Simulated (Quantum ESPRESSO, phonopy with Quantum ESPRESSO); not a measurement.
# ZrO2 (Cubic zirconia): two roads to the force constants, part 2 of 4

Aim: phonons of ZrO2 (Cubic zirconia) by perturbation theory and by displaced supercells.

Quantum ESPRESSO 7.5; DFT LDA, scalar-relativistic, plane waves, PseudoDojo norm-conserving pseudopotentials.

So far. Step 2 (A probe with smearing): A gap of 3.3 eV opens on this mesh, so the crystal is taken as an insulator; the start stands at -7.0 GPa. Step 4 (Ground state): The cell stands at -0.043 GPa, close enough for phonons. The relaxed cell has a = 5.024 Å (conventional setting).

The database entry behind the starting cell differs from later determinations by our own check (about 0.5 % short), so it need not match the best structure at ambient conditions.

## Step 5: Linear response on the mesh

Linear response treats each wavevector in the unit cell, with no supercell; the 2×2×2 mesh fixes the range of the force constants to be had.

ph.in

```
phonons
&INPUTPH
  prefix = 'x'
  outdir = './tmp'
  fildyn = 'x.dyn'
  tr2_ph = 1.0d-18
  epsil  = .true.
  ldisp  = .true.
  nq1    = 2
  nq2    = 2
  nq3    = 2
/
```

Command:

```console
$ OMP_NUM_THREADS=1 mpirun -n 4 ph.x -nk 4 -in ph.in > ph.out
```

Numbers of over 12 decimals in the logs are rounded to 6 here.

What it wrote:

```text
[banners, grids, parts of the stress and lines that vanish by symmetry left out]
[banner, memory and clock lines left out]
Program PHONON v.7.5

[...]
Exchange-correlation= PW
                           (   1   4   0   0   0   0   0)
[...]
(   3 q-points):
[...]
kinetic-energy cut-off    =      84.0000  Ry
     charge density cut-off    =     336.0000  Ry
     convergence threshold     =      1.0E-18
[...]
Exchange-correlation= PW
                           (   1   4   0   0   0   0   0)
[...]
q = (   0.0000000   0.0000000   0.0000000 )
     49 Sym.Ops. (with q -> -q+G )
     G cutoff =  767.2360  (  22219 G-vectors)     FFT grid: ( 40, 40, 40)
     number of k points=    29
[...]
Mode symmetry, O_h (m-3m)  point group:
[...]
Dielectric constant
[...]
End of electric fields calculation
          Dielectric constant in cartesian axis
          (       5.770386386      -0.000000000      -0.000000000 )
          (       0.000000000       5.770386386       0.000000000 )
          (      -0.000000000       0.000000000       5.770386386 )
          Effective charges (d Force / dE) in cartesian axis without acoustic sum rule applied (asr)
           atom    1  Zr    Mean Z*:        5.74223
      Ex  (        5.74223       -0.00000       -0.00000 )
      Ey  (       -0.00000        5.74223       -0.00000 )
      Ez  (       -0.00000       -0.00000        5.74223 )
           atom    2  O     Mean Z*:       -2.87101
      Ex  (       -2.87101       -0.00000        0.00000 )
      Ey  (       -0.00000       -2.87101        0.00000 )
      Ez  (        0.00000        0.00000       -2.87101 )
           atom    3  O     Mean Z*:       -2.87101
      Ex  (       -2.87101       -0.00000        0.00000 )
      Ey  (        0.00000       -2.87101        0.00000 )
      Ez  (        0.00000        0.00000       -2.87101 )
          Effective charges Sum: Mean:        0.00020
[...]
Effective charges (d Force / dE) in cartesian axis with asr applied:
           atom    1  Zr    Mean Z*:        5.74216
[...]
atom    2  O     Mean Z*:       -2.87108
[...]
atom    3  O     Mean Z*:       -2.87108
[...]
Representation #   1 modes #   1   2   3
[...]
End of self-consistent calculation
     Convergence has been achieved
     Representation #   2 modes #   4   5   6
[...]
End of self-consistent calculation
     Convergence has been achieved
     Representation #   3 modes #   7   8   9
[...]
End of self-consistent calculation
     Convergence has been achieved
[...]
Dielectric constant in cartesian axis
          (       5.770386386      -0.000000000      -0.000000000 )
          (       0.000000000       5.770386386       0.000000000 )
          (      -0.000000000       0.000000000       5.770386386 )
          Effective charges (d Force / dE) in cartesian axis without acoustic sum rule applied (asr)
           atom    1  Zr    Mean Z*:        5.74223
      Ex  (        5.74223       -0.00000       -0.00000 )
      Ey  (       -0.00000        5.74223       -0.00000 )
      Ez  (       -0.00000       -0.00000        5.74223 )
           atom    2  O     Mean Z*:       -2.87101
      Ex  (       -2.87101       -0.00000        0.00000 )
      Ey  (       -0.00000       -2.87101        0.00000 )
      Ez  (        0.00000        0.00000       -2.87101 )
           atom    3  O     Mean Z*:       -2.87101
      Ex  (       -2.87101       -0.00000        0.00000 )
      Ey  (        0.00000       -2.87101        0.00000 )
      Ez  (        0.00000        0.00000       -2.87101 )
          Effective charges Sum: Mean:        0.00020
[...]
Effective charges (d Force / dE) in cartesian axis with asr applied:
           atom    1  Zr    Mean Z*:        5.74216
[...]
atom    2  O     Mean Z*:       -2.87108
[...]
atom    3  O     Mean Z*:       -2.87108
[...]
Effective charges (d P / du) in cartesian axis
[...]
q = (    0.000000000   0.000000000   0.000000000 )
[...]
freq (    1) =       0.039035 [THz] =       1.302081 [cm-1]
     freq (    2) =       0.039035 [THz] =       1.302081 [cm-1]
     freq (    3) =       0.039035 [THz] =       1.302081 [cm-1]
     freq (    4) =       7.944399 [THz] =     264.996632 [cm-1]
     freq (    5) =       7.944399 [THz] =     264.996632 [cm-1]
     freq (    6) =       7.944399 [THz] =     264.996632 [cm-1]
     freq (    7) =      17.472163 [THz] =     582.808629 [cm-1]
     freq (    8) =      17.472163 [THz] =     582.808629 [cm-1]
     freq (    9) =      17.472163 [THz] =     582.808629 [cm-1]
[...]
Mode symmetry, O_h (m-3m)  point group:
     freq (   1-   3) =          1.3  [cm-1]   --> T_1u G_15  G_4- I
     freq (   4-   6) =        265.0  [cm-1]   --> T_1u G_15  G_4- I
     freq (   7-   9) =        582.8  [cm-1]   --> T_2g G_25' G_5+ R
[...]
Mode symmetry, D_3d (-3m)  point group:
[...]
Representation #   1 mode #   1
[...]
End of self-consistent calculation
     Convergence has been achieved
     Representation #   2 modes #   2   3
[...]
Convergence has been achieved
     Representation #   3 mode #   4
[...]
Convergence has been achieved
     Representation #   4 mode #   5
[...]
Convergence has been achieved
     Representation #   5 modes #   6   7
[...]
Convergence has been achieved
     Representation #   6 modes #   8   9
[...]
Convergence has been achieved
[...]
q = (    0.500000000  -0.500000000   0.500000000 )
[...]
freq (    1) =       3.822912 [THz] =     127.518602 [cm-1]
     freq (    2) =       3.822912 [THz] =     127.518602 [cm-1]
     freq (    3) =       8.046647 [THz] =     268.407255 [cm-1]
     freq (    4) =      12.288851 [THz] =     409.911930 [cm-1]
     freq (    5) =      12.288851 [THz] =     409.911930 [cm-1]
[...]
Mode symmetry, D_3d (-3m)  point group:
     freq (   1-   2) =        127.5  [cm-1]   --> E_u  L_3'
     freq (   3-   3) =        268.4  [cm-1]   --> A_2u L_2'
     freq (   4-   5) =        409.9  [cm-1]   --> E_u  L_3'
     freq (   6-   6) =        517.1  [cm-1]   --> A_2u L_2'
     freq (   7-   8) =        517.6  [cm-1]   --> E_g  L_3
     freq (   9-   9) =        595.9  [cm-1]   --> A_1g L_1
[...]
Mode symmetry, D_4h(4/mmm) point group:
[...]
Representation #   1 mode #   1
[...]
Convergence has been achieved
     Representation #   2 modes #   2   3
[...]
Convergence has been achieved
     Representation #   3 mode #   4
[...]
Convergence has been achieved
     Representation #   4 mode #   5
[...]
Convergence has been achieved
     Representation #   5 modes #   6   7
[...]
End of self-consistent calculation
     Convergence has been achieved
     Representation #   6 modes #   8   9
[...]
End of self-consistent calculation
     Convergence has been achieved
[...]
q = (    0.000000000  -1.000000000   0.000000000 )
[...]
freq (    2) =       4.189736 [THz] =     139.754564 [cm-1]
     freq (    3) =       4.189736 [THz] =     139.754564 [cm-1]
     freq (    4) =       9.624268 [THz] =     321.031012 [cm-1]
     freq (    5) =       9.624268 [THz] =     321.031012 [cm-1]
     freq (    6) =      10.798148 [THz] =     360.187450 [cm-1]
     freq (    7) =      16.923103 [THz] =     564.493956 [cm-1]
     freq (    8) =      16.923103 [THz] =     564.493956 [cm-1]
     freq (    9) =      20.821376 [THz] =     694.526334 [cm-1]
[...]
Mode symmetry, D_4h(4/mmm) point group:
     freq (   1-   1) =       -190.5  [cm-1]   --> B_1u X_2' M_2'
     freq (   2-   3) =        139.8  [cm-1]   --> E_u  X_5' M_5'
     freq (   4-   5) =        321.0  [cm-1]   --> E_g  X_5  M_5
     freq (   6-   6) =        360.2  [cm-1]   --> A_2u X_4' M_4'
     freq (   7-   8) =        564.5  [cm-1]   --> E_u  X_5' M_5'
     freq (   9-   9) =        694.5  [cm-1]   --> A_1g X_1  M_1
```

Elapsed: 3.9 min, on 4 MPI ranks of AMD EPYC 9R45 (Zen 5), shared host; 16 min of CPU time.

Numbers from this step:

```
miss of the charge sum rule                                        : 2.10e-4 e
largest acoustic frequency at the zone centre before the sum rule  : 1.3 cm⁻¹
highest optical zone-centre mode (no LO-TO term)                   : 582.8 cm⁻¹
lowest optical zone-centre mode                                    : 265 cm⁻¹
mean high-frequency dielectric constant                            : 5.770
largest Born charge in size (third of the trace)                   : 5.742 e
lowest mode on the q mesh (acoustic ones at the zone centre apart) : -190.5 cm⁻¹
```

Frequencies (cm⁻¹) at each irreducible wavevector; negative means imaginary. Frequencies by wavevector:

```
q (fractions)  star  mode 1  mode 2  mode 3  mode 4  mode 5  mode 6  mode 7  mode 8  mode 9
        0 0 0     1     1.3     1.3     1.3     265     265     265   582.8   582.8   582.8
     0 0 -0.5     4   127.5   127.5   268.4   409.9   409.9   517.1   517.6   517.6   595.9
  0 -0.5 -0.5     3  -190.5   139.8   139.8     321     321   360.2   564.5   564.5   694.5
```

Born charge (rows field, columns displacement), before the sum rule (e), principal values of the symmetric part by kind of site:

```
atom  atoms with these values    low  middle   high   mean
 Zr1                        1   5.74    5.74   5.74   5.74
  O2                        2  -2.87   -2.87  -2.87  -2.87
```

In full for O2:

```
-2.87  0.00  0.00
 0.00 -2.87  0.00
 0.00  0.00 -2.87
```

High-frequency dielectric tensor:

```
5.77 0.00 0.00
0.00 5.77 0.00
0.00 0.00 5.77
```

The acoustic modes at Γ come out as far as 1.3 cm⁻¹ from zero, where they should vanish, a small numerical error; the Born charges miss their sum rule by 2.1e-4 e, which is good.

## Step 6: Force constants in real space

The dynamical matrices of the mesh are Fourier-transformed to force constants in real space, after the long-range dipole part is taken out.

q2r.in

```
&INPUT
  fildyn = 'x.dyn'
  zasr   = 'crystal'
  flfrc  = 'x.fc'
/
```

Command:

```console
$ q2r.x < q2r.in > q2r.out
```

What it wrote:

```text
[banners, grids, parts of the stress and lines that vanish by symmetry left out]
[banner, memory and clock lines left out]
Program Q2R v.7.5

  reading grid info from file x.dyn0

  reading force constants from file x.dyn1
 macroscopic fields = T
   5.77039   0.00000  -0.00000
  -0.00000   5.77039   0.00000
[...]
na=            1
[...]
na=            2
[...]
na=            3
[...]
0.00000  -2.87101   0.00000
   0.00000   0.00000  -2.87101
  Norm of the difference between old and new effective charges:    0.000198404
  alpha Ewald:    2.283441
  nqs=            1
 q=   0.00000000  0.00000000  0.00000000
  reading force constants from file x.dyn2
  alpha Ewald:    2.283441
  nqs=            4
 q=   0.50000000 -0.50000000  0.50000000
[...]
reading force constants from file x.dyn3
  alpha Ewald:    2.283441
  nqs=            3
[...]
q=  -1.00000000  0.00000000  0.00000000
 q=   0.00000000  0.00000000  1.00000000

      q-space grid ok, #points =    8

      fft-check success (sum of imaginary terms < 10^-12)
```

Wall time 0.62 s (1 thread).

## Step 7: Interpolated phonon bands

From the force constants any wavevector is cheap; points of the mesh come back as solved, but for the sum rule and, in polar crystals, the LO-TO term at Γ; the rest is interpolation.

matdyn.in

```
&INPUT
  asr              = 'crystal'
  flfrc            = 'x.fc'
  flfrq            = 'x.freq'
  flvec            = 'x.modes'
  q_in_band_form   = .true.
  q_in_cryst_coord = .true.
/
8
  0.0000000   0.0000000   0.0000000  12  ! GAMMA
  0.0000000   0.5000000   0.5000000  12  ! X
 -0.0000000   0.6250000   0.3750000   1  ! U
 -0.3750000   0.3750000  -0.0000000  12  ! K
  0.0000000   0.0000000   0.0000000  12  ! GAMMA
  0.0000000   0.5000000  -0.0000000  12  ! L
 -0.2500000   0.5000000   0.2500000  12  ! W
  0.0000000   0.5000000   0.5000000   1  ! X
```

Command:

```console
$ matdyn.x -in matdyn.in > matdyn.out
```

What it wrote:

```text
[banner, memory and clock lines left out]
Program MATDYN v.7.5

 mass for atomic type   1 not given; uses mass from file x.fc
 mass for atomic type   2 not given; uses mass from file x.fc
 Norm of the difference between old and new effective charges:    2.76e-18

 Norm of the difference between old and new force-constants:   7.29027e-06
```

Wall time 0.61 s (1 thread).

Numbers from this step:

| Property | Result |
| --- | --- |
| lowest frequency on the path | -190.5 cm⁻¹ |

Matdyn.x, sum rule crystal. Phonon branches along the path, in cm⁻¹:

```
    point  branch 1  branch 2  branch 3  branch 4  branch 5  branch 6  branch 7  branch 8  branch 9
        Γ         0         0         0       265       265       583       583       583       667
        X      -190       140       140       321       321       360       564       564       694
        U        88       142       206       304       353       366       547       579       664
jump to K        88       142       206       304       353       366       547       579       664
        Γ         0         0         0       265       265       583       583       583       667
        L       128       128       268       410       410       517       518       518       596
        W       144       197       207       262       262       474       474       632       635
        X      -190       140       140       321       321       360       564       564       694
```

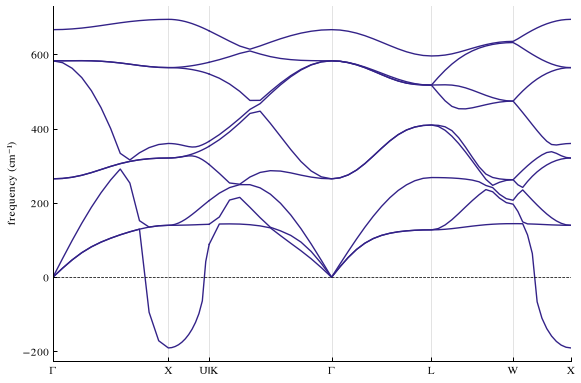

Phonon branches along the path.

The path dips to 191i cm⁻¹.

## Step 8: Density of states

Sums over the zone need many more wavevectors than were solved, so the interpolation is sampled on a dense mesh.

matdyn.in

```
&INPUT
  asr    = 'crystal'
  flfrc  = 'x.fc'
  dos    = .true.
  fldos  = 'x.dos'
  nk1    = 16
  nk2    = 16
  nk3    = 16
  deltaE = 1.0
/
```

Command:

```console
$ matdyn.x -in matdyn.in > matdyn.out
```

What it wrote:

```text
[banner, memory and clock lines left out]
Program MATDYN v.7.5

 mass for atomic type   1 not given; uses mass from file x.fc
 mass for atomic type   2 not given; uses mass from file x.fc
 Norm of the difference between old and new effective charges:    2.76e-18

 Norm of the difference between old and new force-constants:   7.29027e-06
```

It took 13 s on 1 thread.

Numbers from this step:

| Property | Result |
| --- | --- |
| share of modes beyond 3i cm⁻¹ on the dense interpolated mesh | 0.0057 |

The phonon density of states has structure finer than the step of the table below, so its rows give means over 50 cm⁻¹, whole bins alone (the curve runs from -191 to 694 cm⁻¹). Peaks (cm⁻¹: height): total 139.5: 0.0594, 264.5: 0.0278, 304.5: 0.0241, 579.5: 0.0381; O 309.5: 0.0174, 579.5: 0.0379; Zr 139.5: 0.0583, 264.5: 0.0206.

Tetrahedra. Table of phonon density of states by wavenumber; means over each step; values in 1/cm⁻¹/cell:

```
wavenumber (cm⁻¹)    total        O       Zr
             -150   2.9e-4   2.9e-4        0
             -100   2.9e-4   2.9e-4   6.1e-7
              -50   2.8e-4   2.7e-4   1.4e-5
                0   3.5e-4   3.1e-4   4.7e-5
               50  0.00111   4.8e-4   6.3e-4
              100  0.00886  0.00119  0.00768
              150   0.0242  0.00154   0.0227
              200   0.0113  0.00290  0.00836
              250   0.0160  0.00540   0.0106
              300   0.0202   0.0140  0.00620
              350   0.0137   0.0118  0.00191
              400   0.0113   0.0109   3.3e-4
              450  0.00888  0.00868   2.0e-4
              500   0.0108   0.0108   5.0e-5
              550   0.0154   0.0153   5.9e-5
              600   0.0215   0.0212   2.9e-4
              650   0.0135   0.0126   9.3e-4
```

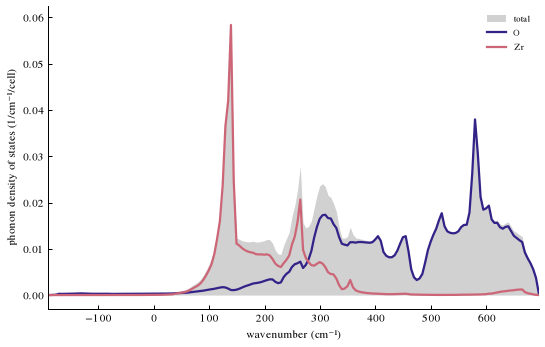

Phonon density of states, plotted against wavenumber.

## Step 9: Modes with the sum rule

A rigid shift of the crystal must cost nothing, but grids and finite bases break this; the acoustic sum rule is imposed before the matrix is diagonalised again. With Born charges the intensities follow, and the static dielectric tensor.

dynmat.in

```
&INPUT
  fildyn = 'x.dyn1'
  asr    = 'simple'
  fileig = 'dynmat.eig'
  lperm  = .true.
/
```

Command:

```console
$ dynmat.x -in dynmat.in > dynmat.out
```

What it wrote:

```text
[banner, memory and clock lines left out]
Program DYNMAT v.7.5

     Reading Dynamical Matrix from file x.dyn1
     ...Force constants read
     ...epsilon and Z* read
     A direction for q was not specified:TO-LO splitting will be absent

     Polarizability (A^3 units)
     multiply by 0.386081 for Clausius-Mossotti correction
        12.036806    0.000000   -0.000000
        -0.000000   12.036806    0.000000
        -0.000000    0.000000   12.036806

     IR activities are in (D/A)^2/amu units

# mode   [cm-1]    [THz]      IR
    1     -0.00   -0.0000    0.0000
    2      0.00    0.0000    0.0000
    3      0.00    0.0000    0.0000
    4    264.98    7.9440   32.1126
    5    264.98    7.9440   32.1126
    6    264.98    7.9440   32.1126
    7    582.80   17.4719    0.0000
    8    582.80   17.4719    0.0000
    9    582.80   17.4719    0.0000

Electronic dielectric permittivity tensor (relative, adimensional)
         5.770386    0.000000   -0.000000
        -0.000000    5.770386    0.000000
        -0.000000    0.000000    5.770386

 ... with zone-center polar mode contributions
        36.532716   -0.000000   -0.000000
        -0.000000   36.532716    0.000000
        -0.000000    0.000000   36.532716

[end of the log left out, with the tail of the file of modes that dynmat.x writes under the same name]
```

Elapsed: 0.61 s, on 1 thread.

Numbers from this step:

```
lowest optical zone-centre mode : 265.0 cm⁻¹
mean static dielectric constant : 36.53
```

Unit eigenvectors of the mass-weighted matrix after the sum rule; no LO-TO term. The modes at Γ (shares of kinetic energy by element, %):

```
mode  frequency (cm⁻¹)  symmetry  Zr %  O %
   1               0.0  acoustic    74   26
   2               0.0  acoustic    74   26
   3               0.0  acoustic    74   26
   4             265.0       T1u    26   74
   5             265.0       T1u    26   74
   6             265.0       T1u    26   74
   7             582.8       T2g     0  100
   8             582.8       T2g     0  100
   9             582.8       T2g     0  100
```

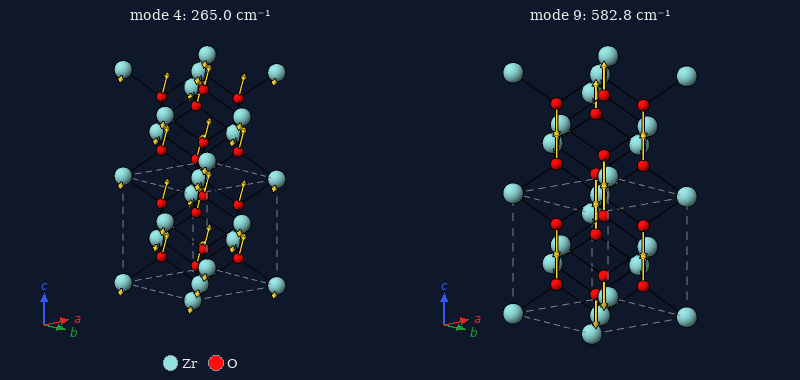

Displacement patterns of modes 4 and 9 at Γ; arrows are exaggerated. 1×1×2 conventional cells are drawn. Some periodic images of atoms are drawn too.

Degenerate modes summed, no LO-TO term. Lines of the infrared spectrum (strongest = 100):

```
position (cm⁻¹)  lines merged  label  IR intensity, relative
            265             3    T1u                     100
            583             3    T2g                     0.0
```

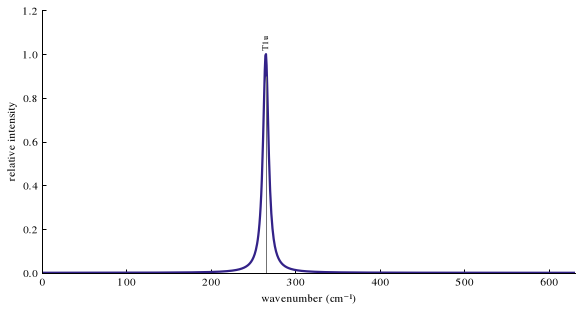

The infrared spectrum, broadened with Lorentzians of width 8 cm⁻¹; bars mark the lines.

Static dielectric tensor (ions relaxed, fixed cell):

```
36.53  0.00  0.00
 0.00 36.53  0.00
 0.00  0.00 36.53
```

The rule moves no optical mode by more than 0.1 cm⁻¹.

## Step 10: Sum rules set otherwise (asr crystal)

The rule can be imposed in more than one way; the choices should agree where the raw error is small.

dynmat.in

```
&INPUT
  fildyn = 'x.dyn1'
  asr    = 'crystal'
  fileig = 'dynmat.eig'
  lperm  = .true.
/
```

Command:

```console
$ dynmat.x -in dynmat.in > dynmat.out
```

What it wrote:

```text
[banner, memory and clock lines left out]
Program DYNMAT v.7.5

     Reading Dynamical Matrix from file x.dyn1
     ...Force constants read
     ...epsilon and Z* read
     Acoustic Sum Rule: || Z*(ASR) - Z*(orig)|| =    1.984035E-04
     Acoustic Sum Rule: ||dyn(ASR) - dyn(orig)||=    2.062000E-05
     A direction for q was not specified:TO-LO splitting will be absent

     Polarizability (A^3 units)
     multiply by 0.386081 for Clausius-Mossotti correction
        12.036806    0.000000   -0.000000
        -0.000000   12.036806    0.000000
        -0.000000    0.000000   12.036806

     IR activities are in (D/A)^2/amu units

# mode   [cm-1]    [THz]      IR
    1     -0.00   -0.0000    0.0000
    2      0.00    0.0000    0.0000
    3      0.00    0.0000    0.0000
    4    264.98    7.9440   32.1126
    5    264.98    7.9440   32.1126
    6    264.98    7.9440   32.1126
    7    582.81   17.4722    0.0000
    8    582.81   17.4722    0.0000
    9    582.81   17.4722    0.0000

Electronic dielectric permittivity tensor (relative, adimensional)
         5.770386    0.000000   -0.000000
        -0.000000    5.770386    0.000000
        -0.000000    0.000000    5.770386

 ... with zone-center polar mode contributions
        36.532726   -0.000000    0.000000
        -0.000000   36.532726   -0.000000
         0.000000   -0.000000   36.532726

[end of the log left out, with the tail of the file of modes that dynmat.x writes under the same name]
```

Wall time 0.58 s (1 thread).

Zone-centre frequencies as printed; negative means imaginary. Modes:

```
mode  frequency (cm⁻¹)
   1                 0
   2                 0
   3                 0
   4               265
   5               265
   6               265
   7             582.8
   8             582.8
   9             582.8
```

Against the first rule no mode moves by more than 0.1 cm⁻¹.

(Continued in part 3 of 4.)

[Host names and launcher messages were left out of these logs when they were recorded.]

[Logs are printed without paths, hosts, clocks, repeated set-up lines and the standing remarks that a program may print on its own settings, such as how far it seeks lower states.]

[Hosts, paths, dates, database ids (printed as entryN), source tags and the programs' standing remarks are cut or masked in the printed files.]
